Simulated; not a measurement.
# Molecular dynamics, with input and output: CH₃Cl₂FO₂W

The run: molecular dynamics of CH₃Cl₂FO₂W, SMILES C[O][W](=[O])([F])([Cl])[Cl]. Method and program: UKS BLYP/def2-SVP.

The geometry comes from this level: PBE0-D4/def2-TZVP. Figures and captions count atoms from 1; the log counts them from 0 in places.

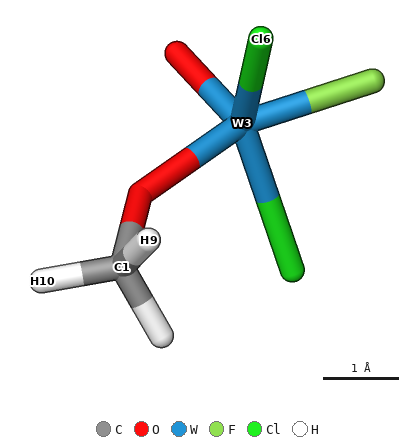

Fig. 1: The structure as given in the input (stick view, seen at a tilt; atoms are numbered from 1 in the order of the input). Sticks mark near contacts.

Input file:
```yaml
crystal:
  periodic: [false, false, false]
  atoms:
    - {symbol: C, position_ang: [0.532897, -1.616782, 0.333144]}
    - {symbol: O, position_ang: [-0.335119, -0.644245, -0.170921]}
    - {symbol: W, position_ang: [-0.545815, 1.175976, -0.336851]}
    - {symbol: O, position_ang: [-2.012768, 1.245711, -1.146153]}
    - {symbol: F, position_ang: [-0.133364, 2.984899, -0.159826]}
    - {symbol: Cl, position_ang: [-0.889451, 1.253613, 1.939376]}
    - {symbol: Cl, position_ang: [1.193669, 1.150067, -1.846523]}
    - {symbol: H, position_ang: [1.509438, -1.519578, -0.152060]}
    - {symbol: H, position_ang: [0.648179, -1.477374, 1.412852]}
    - {symbol: H, position_ang: [0.115332, -2.603385, 0.129962]}
basis:
  gaussian: {orbitals: def2-SVP}
magnetization: {spin_polarized: true, initial_magnetization: 0}
hamiltonian: {xc: {name: BLYP}}
md: {timestep: 0.5 fs, n_steps: 30, ensemble: nvt_nose_hoover, temperature: 500, initial_velocities: maxwell_boltzmann, seed: 120}
```

Launched with:
```bash
dft run in.yaml --threads 4 --pin off --events-out ev --progress --plain --max-ram 11315MiB
```

The program's output:
```
Functional definition: BLYP
  name "BLYP"
  cite "Becke, Phys. Rev. A 38, 3098 (1988) doi:10.1103/PhysRevA.38.3098"
  cite "Lee, Yang & Parr, Phys. Rev. B 37, 785 (1988) doi:10.1103/PhysRevB.37.785"
  parameter beta = 0.0042
  parameter a = 0.04918
  parameter b = 0.132
  parameter c = 0.2533
  parameter d = 0.349
  exchange = b88_x(beta = beta)
  correlation = lyp_c(a = a, b = b, c = c, d = d)
1463 factors; their error is unknown
mean field evaluation 1: about -34739.9160 eV, gradient 7.0e1 eV
mean field evaluation 2: about -34410.1318 eV, gradient 2.4e2 eV
mean field evaluation 4: about -34755.4989 eV, gradient 3.2e1 eV
mean field evaluation 8: about -34758.9477 eV, gradient 1.6e0 eV
mean field evaluation 16: about -34758.8867 eV, gradient 2.4e-3 eV
mean field -34758.88668502 eV, -1277.3655252547 hartree, gradient 3.7e-5 eV, S^2 0.000000; 0 other end points of the search recorded, 0 dependent functions left out
the calculation of the forces begins
reference -34758.88710456 eV, -1277.3655406725 hartree; 41, 41 occupied and 98, 98 virtual orbitals, 1463 factors
md step     0: t =     0.00 fs  T =   500.0 K  F+E_penalty+E_count = -34758.88668502 eV  E_kin = 0.517040 eV  conserved = -34758.36964502 eV  (37 SCF iters)
these checks for a lower state are left out or cut short: starts, cluster_reference, orbital_swaps, neighbouring_geometries, increment
1463 factors; their error is unknown
mean field -34758.88871964 eV, -1277.3656000259 hartree, gradient 2.0e-5 eV, S^2 0.000000; 0 other end points of the search recorded, 0 dependent functions left out
the calculation of the forces begins
reference -34758.88913944 eV, -1277.3656154531 hartree; 41, 41 occupied and 98, 98 virtual orbitals, 1463 factors
md step     1: t =     0.50 fs  T =   501.9 K  F+E_penalty+E_count = -34758.88871964 eV  E_kin = 0.519009 eV  conserved = -34758.36971016 eV  (36 SCF iters)
[... from here on the SCF iterations and repeated set-up lines of each step are left out, up to the last step ...]
md step     2: t =     1.00 fs  T =   500.8 K  F+E_penalty+E_count = -34758.88764218 eV  E_kin = 0.517866 eV  conserved = -34758.36977565 eV  (39 SCF iters)
md step     3: t =     1.50 fs  T =   495.8 K  F+E_penalty+E_count = -34758.88246258 eV  E_kin = 0.512652 eV  conserved = -34758.36981032 eV  (38 SCF iters)
md step     4: t =     2.00 fs  T =   486.3 K  F+E_penalty+E_count = -34758.87266523 eV  E_kin = 0.502873 eV  conserved = -34758.36979232 eV  (38 SCF iters)
md step     5: t =     2.50 fs  T =   472.7 K  F+E_penalty+E_count = -34758.85854803 eV  E_kin = 0.488832 eV  conserved = -34758.36971645 eV  (39 SCF iters)
md step     6: t =     3.00 fs  T =   456.2 K  F+E_penalty+E_count = -34758.84130916 eV  E_kin = 0.471718 eV  conserved = -34758.36959405 eV  (38 SCF iters)
md step     7: t =     3.50 fs  T =   438.5 K  F+E_penalty+E_count = -34758.82287464 eV  E_kin = 0.453433 eV  conserved = -34758.36944838 eV  (37 SCF iters)
md step     8: t =     4.00 fs  T =   421.9 K  F+E_penalty+E_count = -34758.80553880 eV  E_kin = 0.436245 eV  conserved = -34758.36930741 eV  (37 SCF iters)
md step     9: t =     4.50 fs  T =   408.4 K  F+E_penalty+E_count = -34758.79152617 eV  E_kin = 0.422352 eV  conserved = -34758.36919712 eV  (38 SCF iters)
md step    10: t =     5.00 fs  T =   399.9 K  F+E_penalty+E_count = -34758.78257845 eV  E_kin = 0.413478 eV  conserved = -34758.36913697 eV  (38 SCF iters)
md step    11: t =     5.50 fs  T =   397.0 K  F+E_penalty+E_count = -34758.77964449 eV  E_kin = 0.410561 eV  conserved = -34758.36913699 eV  (38 SCF iters)
md step    12: t =     6.00 fs  T =   400.0 K  F+E_penalty+E_count = -34758.78272313 eV  E_kin = 0.413602 eV  conserved = -34758.36919643 eV  (37 SCF iters)
md step    13: t =     6.50 fs  T =   407.8 K  F+E_penalty+E_count = -34758.79088188 eV  E_kin = 0.421681 eV  conserved = -34758.36930183 eV  (37 SCF iters)
md step    14: t =     7.00 fs  T =   418.9 K  F+E_penalty+E_count = -34758.80246060 eV  E_kin = 0.433161 eV  conserved = -34758.36943138 eV  (38 SCF iters)
md step    15: t =     7.50 fs  T =   431.3 K  F+E_penalty+E_count = -34758.81542595 eV  E_kin = 0.446036 eV  conserved = -34758.36955680 eV  (38 SCF iters)
md step    16: t =     8.00 fs  T =   443.3 K  F+E_penalty+E_count = -34758.82782058 eV  E_kin = 0.458376 eV  conserved = -34758.36964987 eV  (38 SCF iters)
md step    17: t =     8.50 fs  T =   453.3 K  F+E_penalty+E_count = -34758.83819877 eV  E_kin = 0.468755 eV  conserved = -34758.36969228 eV  (38 SCF iters)
md step    18: t =     9.00 fs  T =   460.8 K  F+E_penalty+E_count = -34758.84590631 eV  E_kin = 0.476518 eV  conserved = -34758.36968231 eV  (38 SCF iters)
md step    19: t =     9.50 fs  T =   465.9 K  F+E_penalty+E_count = -34758.85108668 eV  E_kin = 0.481789 eV  conserved = -34758.36964039 eV  (40 SCF iters)
md step    20: t =    10.00 fs  T =   469.2 K  F+E_penalty+E_count = -34758.85436618 eV  E_kin = 0.485158 eV  conserved = -34758.36960108 eV  (38 SCF iters)
md step    21: t =    10.50 fs  T =   471.1 K  F+E_penalty+E_count = -34758.85632614 eV  E_kin = 0.487172 eV  conserved = -34758.36959852 eV  (37 SCF iters)
md step    22: t =    11.00 fs  T =   471.8 K  F+E_penalty+E_count = -34758.85698661 eV  E_kin = 0.487835 eV  conserved = -34758.36964984 eV  (39 SCF iters)
md step    23: t =    11.50 fs  T =   470.3 K  F+E_penalty+E_count = -34758.85555155 eV  E_kin = 0.486360 eV  conserved = -34758.36974570 eV  (38 SCF iters)
md step    24: t =    12.00 fs  T =   465.4 K  F+E_penalty+E_count = -34758.85055131 eV  E_kin = 0.481308 eV  conserved = -34758.36985383 eV  (39 SCF iters)
md step    25: t =    12.50 fs  T =   455.5 K  F+E_penalty+E_count = -34758.84032874 eV  E_kin = 0.471062 eV  conserved = -34758.36993361 eV  (38 SCF iters)
md step    26: t =    13.00 fs  T =   439.5 K  F+E_penalty+E_count = -34758.82366004 eV  E_kin = 0.454432 eV  conserved = -34758.36995234 eV  (38 SCF iters)
md step    27: t =    13.50 fs  T =   416.9 K  F+E_penalty+E_count = -34758.80026536 eV  E_kin = 0.431153 eV  conserved = -34758.36989526 eV  (38 SCF iters)
md step    28: t =    14.00 fs  T =   388.9 K  F+E_penalty+E_count = -34758.77104265 eV  E_kin = 0.402115 eV  conserved = -34758.36976865 eV  (39 SCF iters)
md step    29: t =    14.50 fs  T =   357.1 K  F+E_penalty+E_count = -34758.73797800 eV  E_kin = 0.369281 eV  conserved = -34758.36959528 eV  (39 SCF iters)
these checks for a lower state are left out or cut short: starts, cluster_reference, orbital_swaps, neighbouring_geometries, increment
1463 factors; their error is unknown
mean field evaluation 256: about -34758.7038 eV, gradient 2.5e-5 eV
mean field -34758.70379672 eV, -1277.3588042338 hartree, gradient 2.5e-5 eV, S^2 0.000000; 0 other end points of the search recorded, 0 dependent functions left out
the calculation of the forces begins
reference -34758.70422085 eV, -1277.3588198202 hartree; 41, 41 occupied and 98, 98 virtual orbitals, 1463 factors
1463 factors; their error is unknown
mean field -34758.70379672 eV, -1277.3588042338 hartree, gradient 2.5e-5 eV, S^2 0.000000; 1 other end points of the search recorded, 0 dependent functions left out
the calculation of the forces begins
reference -34758.70422085 eV, -1277.3588198202 hartree; 41, 41 occupied and 98, 98 virtual orbitals, 1463 factors
md step    30: t =    15.00 fs  T =   324.3 K  F+E_penalty+E_count = -34758.70379672 eV  E_kin = 0.335347 eV  conserved = -34758.36940672 eV  (39 SCF iters)
```

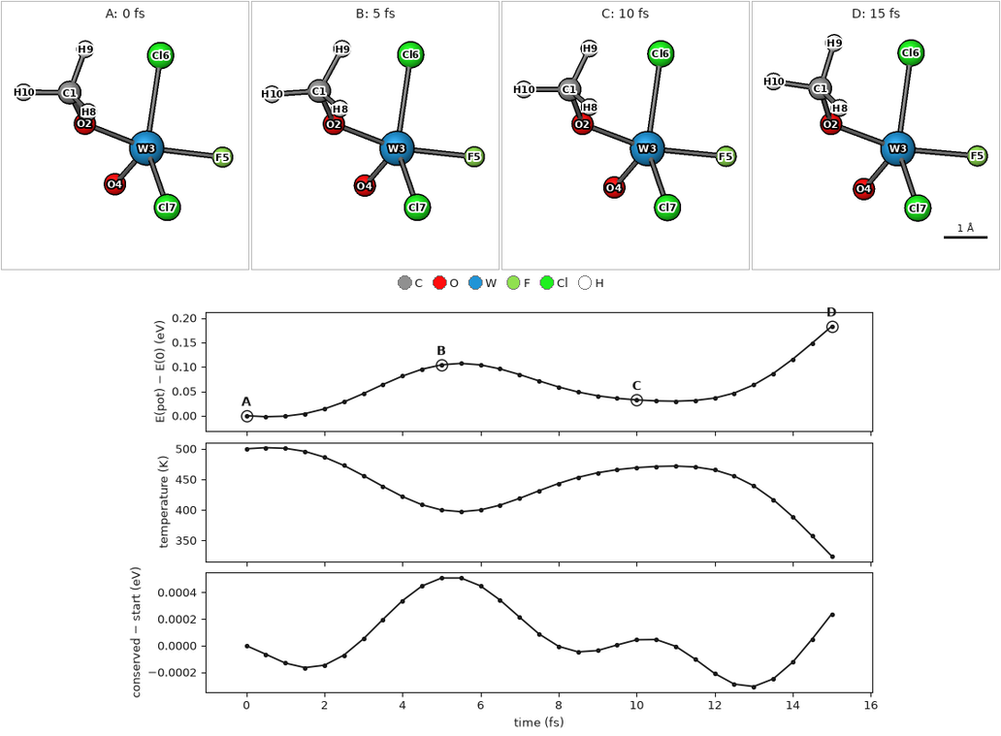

Fig. 2: Frames of the molecular dynamics (ball-and-stick, seen at a tilt) above the curves, on which the letters mark them. The trajectory kept here has 31 frames over 15 fs. The temperature starts at 500 K, ranges from 324 to 502 K and averages 437 K over the second half. The potential energy ends 0.183 eV above its first value. The conserved quantity stays within 0.00081 eV. After an unweighted best fit of the last frame on the first, the root-mean-square displacement is 0.11 Å.

```
Total energy: -34758.70422085 eV, -1277.3588198202 hartree
Atom 0 at     0.495844    -1.626192     0.444865 Å, force    -0.252067    -0.740059     0.854107 eV/Å
Atom 1 at    -0.410839    -0.728807    -0.183241 Å, force     0.324691     0.312361     0.269623 eV/Å
Atom 2 at    -0.523603     1.176482    -0.351960 Å, force    -3.066584     0.887200     0.437692 eV/Å
Atom 3 at    -2.012008     1.219944    -1.268772 Å, force     1.422891     0.116752     1.094797 eV/Å
Atom 4 at    -0.162615     3.094436    -0.106728 Å, force    -0.233201    -1.516148    -0.221297 eV/Å
Atom 5 at    -0.868275     1.224584     1.996522 Å, force     0.072676    -0.026024    -0.192295 eV/Å
Atom 6 at     1.122664     1.173788    -1.845964 Å, force     1.583109    -0.006567    -1.168428 eV/Å
Atom 7 at     1.501164    -1.521933    -0.037123 Å, force    -0.144588    -0.054509     0.388504 eV/Å
Atom 8 at     0.506174    -1.488052     1.579961 Å, force     0.300080     0.506385    -0.868499 eV/Å
Atom 9 at     0.149500    -2.697197     0.383938 Å, force    -0.007006     0.520610    -0.594203 eV/Å
Dipole moment:     0.490545    -0.714502     0.112167 e Å
```

Trajectory as extended XYZ (Å, eV, eV/Å), 10 of the 31 frames kept, from step=0 to step=30:
```
10
Properties=species:S:1:pos:R:3:forces:R:3 step=0 time_fs=0.0 energy=-34758.88668 temperature=500.0
C     0.5329   -1.6168    0.3331   -0.0653  -0.1023  -0.0338
O    -0.3351   -0.6442   -0.1709   -0.1408  -0.9988  -0.0508
W    -0.5458    1.1760   -0.3369    0.9656   0.4188   0.5183
O    -2.0128    1.2457   -1.1462   -2.0426   0.0980  -1.1262
F    -0.1334    2.9849   -0.1598    0.2367   1.1414   0.1004
Cl   -0.8895    1.2536    1.9394   -0.1414   0.0134   0.9465
Cl    1.1937    1.1501   -1.8465    0.7233  -0.0317  -0.6249
H     1.5094   -1.5196   -0.1521    0.5381   0.0119  -0.2329
H     0.6482   -1.4774    1.4129    0.0913   0.0345   0.5784
H     0.1153   -2.6034    0.1300   -0.1649  -0.5851  -0.0750
10
Properties=species:S:1:pos:R:3:forces:R:3 step=3 time_fs=1.5 energy=-34758.88246 temperature=495.8
C     0.5262   -1.6214    0.3454    0.1687   0.2668   0.1257
O    -0.3443   -0.6478   -0.1719    0.0361  -1.0582  -0.0716
W    -0.5434    1.1755   -0.3388    0.8752   0.6429   0.7377
O    -2.0058    1.2424   -1.1550   -2.0688   0.1171  -1.1326
F    -0.1364    2.9958   -0.1544    0.1757   0.8392   0.0705
Cl   -0.8872    1.2507    1.9435   -0.1193   0.0075   0.8655
Cl    1.1833    1.1525   -1.8439    0.8670  -0.0292  -0.7302
H     1.5209   -1.5181   -0.1206    0.2631   0.0087  -0.2590
H     0.6638   -1.4169    1.4291   -0.1494  -0.3863   0.1208
H     0.1122   -2.6079    0.1042   -0.0481  -0.4085   0.2732
10
Properties=species:S:1:pos:R:3:forces:R:3 step=7 time_fs=3.5 energy=-34758.82287 temperature=438.5
C     0.5179   -1.6268    0.3620    0.5857   0.4618   0.1596
O    -0.3565   -0.6547   -0.1735    0.2488  -1.0725  -0.0653
W    -0.5401    1.1750   -0.3412    0.4794   0.9093   0.8822
O    -2.0009    1.2382   -1.1692   -1.8108   0.1289  -0.9745
F    -0.1402    3.0118   -0.1471    0.0918   0.4068   0.0257
Cl   -0.8843    1.2469    1.9498   -0.0847  -0.0015   0.7343
Cl    1.1704    1.1557   -1.8411    1.0460  -0.0266  -0.8569
H     1.5430   -1.5159   -0.0869   -0.3340  -0.0418  -0.1560
H     0.6788   -1.3506    1.4529   -0.4199  -0.8738  -0.4491
H     0.1073   -2.6258    0.0802    0.1977   0.1094   0.6999
10
Properties=species:S:1:pos:R:3:forces:R:3 step=10 time_fs=5.0 energy=-34758.78258 temperature=399.9
C     0.5129   -1.6299    0.3748    0.7470   0.5227  -0.0227
O    -0.3653   -0.6616   -0.1747    0.3551  -0.9922  -0.0521
W    -0.5376    1.1748   -0.3429    0.0158   1.0489   0.8936
O    -2.0000    1.2352   -1.1814   -1.4352   0.1306  -0.7489
F    -0.1428    3.0243   -0.1415    0.0306   0.0787  -0.0096
Cl   -0.8822    1.2440    1.9551   -0.0577  -0.0064   0.6238
Cl    1.1614    1.1581   -1.8396    1.1692  -0.0238  -0.9412
H     1.5527   -1.5153   -0.0659   -0.6032  -0.0697  -0.1167
H     0.6802   -1.3215    1.4611   -0.5103  -1.0397  -0.4979
H     0.1080   -2.6378    0.0787    0.2888   0.3508   0.8718
10
Properties=species:S:1:pos:R:3:forces:R:3 step=13 time_fs=6.5 energy=-34758.79088 temperature=407.8
C     0.5091   -1.6321    0.3876    0.6882   0.5718  -0.3207
O    -0.3736   -0.6699   -0.1760    0.4034  -0.8230  -0.0430
W    -0.5350    1.1747   -0.3445   -0.5359   1.1220   0.8463
O    -2.0012    1.2325   -1.1946   -0.9575   0.1291  -0.4599
F    -0.1455    3.0370   -0.1360   -0.0269  -0.2394  -0.0455
Cl   -0.8801    1.2411    1.9608   -0.0321  -0.0087   0.5067
Cl    1.1532    1.1605   -1.8386    1.2811  -0.0194  -1.0159
H     1.5498   -1.5160   -0.0475   -0.5722  -0.0637  -0.1567
H     0.6708   -1.3145    1.4592   -0.4866  -0.9802  -0.1729
H     0.1146   -2.6427    0.0958    0.2384   0.3114   0.8616
10
Properties=species:S:1:pos:R:3:forces:R:3 step=17 time_fs=8.5 energy=-34758.83820 temperature=453.3
C     0.5059   -1.6333    0.4035    0.2993   0.6407  -0.7329
O    -0.3838   -0.6826   -0.1779    0.3967  -0.5133  -0.0228
W    -0.5317    1.1747   -0.3465   -1.3124   1.1294   0.7347
O    -2.0045    1.2290   -1.2131   -0.2565   0.1253  -0.0285
F    -0.1491    3.0534   -0.1287   -0.0954  -0.6323  -0.0925
Cl   -0.8773    1.2372    1.9688   -0.0011  -0.0093   0.3435
Cl    1.1434    1.1636   -1.8383    1.4083  -0.0119  -1.0977
H     1.5286   -1.5190   -0.0287   -0.1099  -0.0028  -0.2947
H     0.6426   -1.3367    1.4536   -0.3174  -0.6012   0.6066
H     0.1306   -2.6404    0.1463   -0.0116  -0.1245   0.5844
10
Properties=species:S:1:pos:R:3:forces:R:3 step=20 time_fs=10.0 energy=-34758.85437 temperature=469.2
C     0.5042   -1.6329    0.4141   -0.0748   0.6506  -0.7469
O    -0.3908   -0.6929   -0.1793    0.3678  -0.2817   0.0194
W    -0.5294    1.1749   -0.3479   -1.8610   1.0940   0.6409
O    -2.0076    1.2267   -1.2271    0.2531   0.1222   0.2933
F    -0.1519    3.0649   -0.1233   -0.1396  -0.8949  -0.1263
Cl   -0.8753    1.2343    1.9751    0.0196  -0.0106   0.2172
Cl    1.1371    1.1660   -1.8389    1.4830  -0.0068  -1.1427
H     1.5090   -1.5214   -0.0216    0.3281   0.0514  -0.3647
H     0.6131   -1.3692    1.4625   -0.1623  -0.2560   0.9395
H     0.1428   -2.6408    0.1994   -0.2140  -0.4683   0.2702
10
Properties=species:S:1:pos:R:3:forces:R:3 step=23 time_fs=11.5 energy=-34758.85555 temperature=470.3
C     0.5024   -1.6314    0.4234   -0.3321   0.4613  -0.2993
O    -0.3974   -0.7037   -0.1807    0.3415  -0.0841   0.0893
W    -0.5273    1.1753   -0.3492   -2.3399   1.0453   0.5550
O    -2.0103    1.2245   -1.2407    0.7066   0.1194   0.5888
F    -0.1548    3.0753   -0.1181   -0.1766  -1.1245  -0.1581
Cl   -0.8732    1.2314    1.9815    0.0383  -0.0140   0.0895
Cl    1.1316    1.1683   -1.8402    1.5373  -0.0038  -1.1710
H     1.4960   -1.5227   -0.0222    0.5325   0.0686  -0.2893
H     0.5800   -1.4074    1.4905   -0.0238   0.0090   0.6277
H     0.1506   -2.6507    0.2584   -0.2839  -0.4772  -0.0326
10
Properties=species:S:1:pos:R:3:forces:R:3 step=27 time_fs=13.5 energy=-34758.80026 temperature=416.9
C     0.4991   -1.6282    0.4351   -0.3645  -0.2116   0.5279
O    -0.4054   -0.7181   -0.1823    0.3268   0.1395   0.2007
W    -0.5250    1.1759   -0.3508   -2.8297   0.9684   0.4706
O    -2.0123    1.2218   -1.2575    1.1819   0.1167   0.9149
F    -0.1591    3.0873   -0.1115   -0.2141  -1.3739  -0.1966
Cl   -0.8704    1.2275    1.9901    0.0597  -0.0210  -0.0770
Cl    1.1259    1.1714   -1.8430    1.5771  -0.0043  -1.1810
H     1.4951   -1.5225   -0.0313    0.2426   0.0106   0.0725
H     0.5357   -1.4574    1.5453    0.1647   0.2940  -0.3571
H     0.1523   -2.6777    0.3351   -0.1444   0.0816  -0.3750
10
Properties=species:S:1:pos:R:3:forces:R:3 step=30 time_fs=15.0 energy=-34758.70380 temperature=324.3
C     0.4958   -1.6262    0.4449   -0.2521  -0.7401   0.8541
O    -0.4108   -0.7288   -0.1832    0.3247   0.3124   0.2696
W    -0.5236    1.1765   -0.3520   -3.0666   0.8872   0.4377
O    -2.0120    1.2199   -1.2688    1.4229   0.1168   1.0948
F    -0.1626    3.0944   -0.1067   -0.2332  -1.5161  -0.2213
Cl   -0.8683    1.2246    1.9965    0.0727  -0.0260  -0.1923
Cl    1.1227    1.1738   -1.8460    1.5831  -0.0066  -1.1684
H     1.5012   -1.5219   -0.0371   -0.1446  -0.0545   0.3885
H     0.5062   -1.4881    1.5800    0.3001   0.5064  -0.8685
H     0.1495   -2.6972    0.3839   -0.0070   0.5206  -0.5942
```

Key numbers:

| quantity | value |
| --- | --- |
| outcome | finished |
| mean temperature over the second half | 437 K |
| trajectory | 30 steps, 15 fs |
| ensemble | nvt_nose_hoover |
| temperature in the input | 500 K |
| time step | 0.5 fs |
| potential energy (last step) | −34758.7042 eV |
| SCF solution under orbital rotations (last step) | stable |
| largest force (length of the vector) (last step) | 3.222 eV/Å |
| dipole moment (last step) | 4.20 D |
| hardware | 4 threads of Intel Xeon @ 2.50GHz, 15 GiB of memory available, shared host |
| wall time | 1.8 min (CPU time 6.7 min) |
| peak memory | 0.29 GiB |

Notes:

So short a trajectory is not equilibrated.
